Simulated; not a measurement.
# Band structure of RbGdS₂ by spin

RbGdS₂, trigonal, space group R3̄m (No. 166), with a = 4.110 Å and c = 22.900 Å. Computed with r²SCAN+U (a plane-wave cutoff of 500 eV and 9 × 9 × 9 k-points). The cell of 4 atoms carries a moment of 7.00 μB. Zero is the Fermi level, the same for both spins.

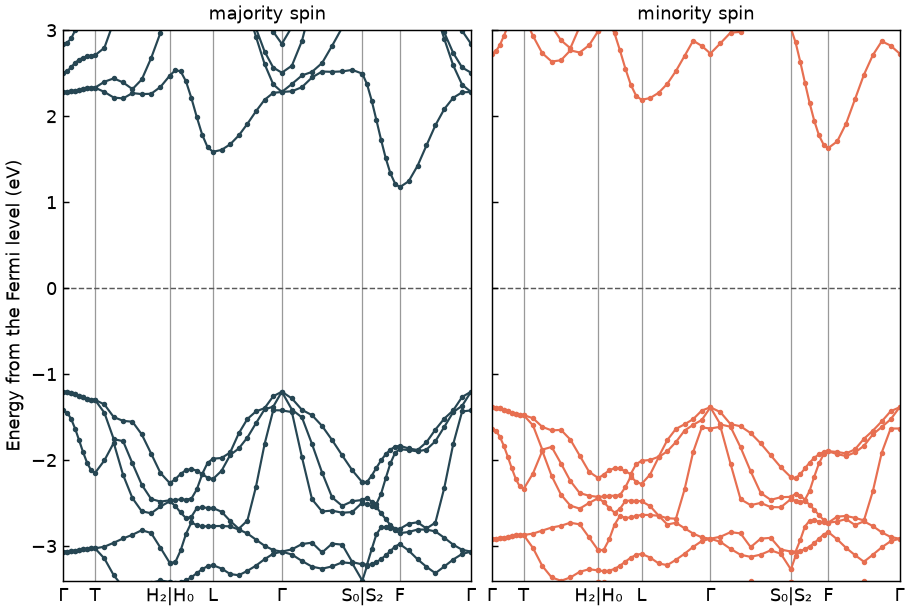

The majority spin has a gap of 2.38 eV at the Fermi level on these lines, from −1.21 to 1.17 eV. The minority spin has a gap of 3.02 eV at the Fermi level on these lines, from −1.39 to 1.63 eV. The bands are those of this one magnetic state; whether another order of the moments lies lower isn't tested here.

What the underlying runs cost (r2SCAN+U, spin-polarised, RbGdS2, 4 atoms, k-mesh 9×9×9, cutoff 500 eV), all on 2 threads of Intel Xeon Platinum 8259CL at 2.50GHz (Skylake/Cascade Lake), shared host:

| run | dense mesh | wall time |
| --- | --- | --- |
| SCF | – | 61 s |
| SCF, dense-mesh levels and bands, from a saved state | 18×18×18 | 2.5 min |
